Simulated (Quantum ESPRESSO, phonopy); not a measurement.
# AlAs: highest at Gamma without the LO-TO term against volume, fitted and tested on a withheld row

System: AlAs, 1 Al and 1 As in the cell, space group F-43m. From the study “AlAs (F-43m): phonons against volume”.

Method: DFT PBE, scalar-relativistic, plane waves, GBRV ultrasoft pseudopotentials (Quantum ESPRESSO 7.5). Settings shared by all rows: cutoff 40 Ry. The supercell is 10 Å across at its narrowest and was not tested against a larger one: only its own wavevectors are exact, and acoustic branches between them, with the entropy at low temperature, can be off.

Results; the value marked ? is withheld:

```
volume (Å³/atom)  highest at Gamma without the LO-TO term (cm⁻¹)
          22.854                                          359.13
          23.207                                          352.87
          23.561                                               ?
          23.914                                          340.88
          24.267                                          335.12
          24.739                                          327.75
```

Choose a law, fit it, and give the withheld highest at Gamma without the LO-TO term (volume = 23.561 Å³/atom).

**Law.** A mode with a constant Grüneisen parameter γ obeys ln ω = const − γ ln V, a straight line in u = ln(V/23.914). In symbols, ln ω = c0 + c1 u, with highest at Gamma without the LO-TO term in cm⁻¹.

**Fit.** Least squares on 5 rows: the means are -0.0053556 for u and 5.83762 for ln ω; the sums about the means are Sxx = 0.0041778 and Sxy = -0.00481976. So c1 = Sxy/Sxx = -1.1537 and c0 = 5.83762 − c1 × (-0.0053556) = 5.83144.

```
volume (Å³/atom)          u    ln ω  computed      fit  computed − fit
          22.854  -0.045338  5.8837    359.13  359.152          -0.022
          23.207   -0.03001  5.8661    352.87  352.857           0.013
          23.914          0  5.8315    340.88  340.849           0.031
          24.267   0.014653  5.8145    335.12  335.135          -0.015
          24.739   0.033917  5.7923    327.75  327.769          -0.019
```

The slope gives γ = −c1 = 1.15: the frequency falls as the cell expands.

**Prediction.** At volume = 23.561 Å³/atom, u = -0.014871, the fit gives ln ω = 5.8486, so the law predicts 346.747 cm⁻¹. The computed value is 346.79 cm⁻¹, 0.043 above the prediction (under 0.1 % of it). The row lies between fitted rows, so this is an interpolation.

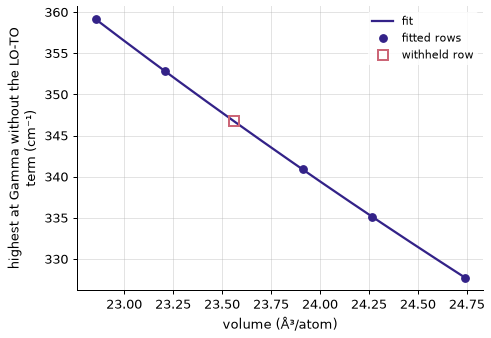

The rows, the fitted law and the withheld row.

Measured cost of this study's runs, whether or not they are used above (PBE, AlAs, cutoff 40 Ry), on shared hosts:

| program | run | atoms | k-mesh | supercell | hardware | runs | wall time |
| --- | --- | --- | --- | --- | --- | --- | --- |
| Quantum ESPRESSO's pw.x | SCF | 2 | 6×6×6 | – | 4 MPI ranks of Intel Xeon 6975P-C (Granite Rapids) | 1 | 2.8 s |
| Quantum ESPRESSO's pw.x | cell relaxation | 2 | 8×8×8 | – | 4 MPI ranks of Intel Xeon 6975P-C (Granite Rapids) | 1 | 11 s |
| Quantum ESPRESSO's pw.x | SCF | 2 | 8×8×8 | – | 4 MPI ranks of Intel Xeon 6975P-C (Granite Rapids) | 6 | 3 to 4.1 s each |
| Quantum ESPRESSO's ph.x | phonons by linear response | 2 | 8×8×8 | – | 4 MPI ranks of Intel Xeon 6975P-C (Granite Rapids) | 6 | 20 to 22 s each |
| Quantum ESPRESSO's pw.x | SCF | 54 in the unit cell | 2×2×2 | 3×3×3 | 2 MPI ranks of Intel Xeon 6975P-C (Granite Rapids) | 7 | 16 to 19 min each |

Each time is that of one step. Some steps read the files of earlier runs, which need not all be listed here.

[Logs are printed without paths, hosts, clocks, repeated set-up lines and the standing remarks that a program may print on its own settings, such as how far it seeks lower states.]

[Hosts, paths, dates, database ids (printed as entryN), source tags and the programs' standing remarks are cut or masked in the printed files.]

[A step with changed settings may run another functional than the one named; its input shows which.]
